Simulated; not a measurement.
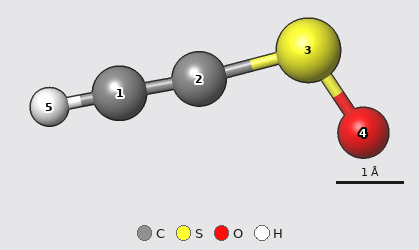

Fig. 1: The structure as given in the input (ball-and-stick view, seen at a tilt; atoms are numbered from 1 in the order of the input). Bond lengths as drawn: C–C 1.21 Å, C–H 1.07 Å, C–S 1.69 Å and O–S 1.49 Å.

# Run report: C₂HOS, single-point calculation

System: C₂HOS, multiplicity 2, SMILES C#CS[O].
Method: UKS wB97M-V/def2-TZVPP.

The geometry is a minimum found at another level. The geometry comes from this level: PBE0-D4/def2-TZVP.

### Input
```yaml
crystal:
  periodic: [false, false, false]
  atoms:
    - {symbol: C, position_ang: [0.359228, 1.265402, -0.138231]}
    - {symbol: C, position_ang: [0.168308, 0.104668, 0.139221]}
    - {symbol: S, position_ang: [-0.007268, -1.503324, 0.620218]}
    - {symbol: O, position_ang: [-1.038085, -2.154813, -0.228081]}
    - {symbol: H, position_ang: [0.517817, 2.288056, -0.393127]}
basis:
  gaussian: {orbitals: def2-TZVPP}
magnetization: {spin_polarized: true, initial_magnetization: 1}
hamiltonian: {xc: {name: wB97M-V}}
```

Run as:
```bash
dft run in.yaml --threads 2 --pin off --events-out ev --progress --plain --max-ram 4352MiB
```

### The program's output
```
Functional definition: wB97M-V
  name "wB97M-V"
  cite "Mardirossian & Head-Gordon, J. Chem. Phys. 144, 214110 (2016) doi:10.1063/1.4952647"
  cite "Becke, J. Chem. Phys. 107, 8554 (1997) doi:10.1063/1.475007"
  cite "Vydrov & Van Voorhis, J. Chem. Phys. 133, 244103 (2010) doi:10.1063/1.3521275"
  # Of w^i u^j: cxij and so on, Table III.
  parameter omega = 0.3/bohr
  parameter cx = 0.15
  parameter cx01 = 1.007
  parameter cx10 = 0.259
  parameter css00 = 0.443
  parameter css04 = -1.437
  parameter css10 = -4.535
  parameter css20 = -3.390
  parameter css43 = 4.278
  parameter cos00 = 1.000
  parameter cos10 = 1.358
  parameter cos20 = 2.924
  parameter cos21 = -8.812
  parameter cos60 = -1.390
  parameter cos61 = 9.142
  parameter b = 6.0
  parameter c = 0.01
  gx(w, u) = 1 - cx + cx01*u + cx10*w
  gss(w, u) = css00 + css04*u^4 + css10*w + css20*w^2 + css43*w^4*u^3
  gos(w, u) = cos00 + cos10*w + (cos20 + cos21*u)*w^2 + (cos60 + cos61*u)*w^6
  exchange = spin_sum(e_x_unif_sr(omega)*gx(b97_w, b97_u_x)) + cx*exact_x_sr(omega) + exact_x_lr(omega)
  correlation = spin_sum(e_c_pw_mod_same_spin*gss(b97_w, b97_u_same))
      + integral(e_c_pw_mod_opposite_spin*gos(b97_w_opposite, b97_u_opposite)) + vv10(b, c)
861 factors; their error is unknown
170 factors; integrals over basis functions are off by at most 9.9e-6 eV
mean field evaluation 1: about -14963.5573 eV, gradient 3.9e1 eV
mean field evaluation 2: about -14960.6680 eV, gradient 5.0e1 eV
mean field evaluation 4: about -14969.3479 eV, gradient 2.3e0 eV
mean field evaluation 8: about -14969.3909 eV, gradient 1.7e-1 eV
mean field evaluation 16: about -14969.3996 eV, gradient 1.9e-3 eV
mean field -14969.39962274 eV, -550.1152895123 hartree, gradient 4.3e-5 eV, S^2 0.761721; 0 other end points of the search recorded, 0 dependent functions left out
reference -14969.39965753 eV, -550.1152907906 hartree; 19, 18 occupied and 130, 131 virtual orbitals, 861 factors
Total energy: -14969.39965753 eV, -550.1152907906 hartree
```

### Key numbers

| quantity | value |
| --- | --- |
| outcome | converged |
| total energy | −14969.3997 eV |
| ⟨S²⟩ | 0.762 |
| SCF solution under orbital rotations | stable |
| hardware | 2 threads of Arm Neoverse V2, 23 GiB of memory available, shared host |
| wall time | 8 s (CPU time 15 s) |
| peak memory | 0.46 GiB |
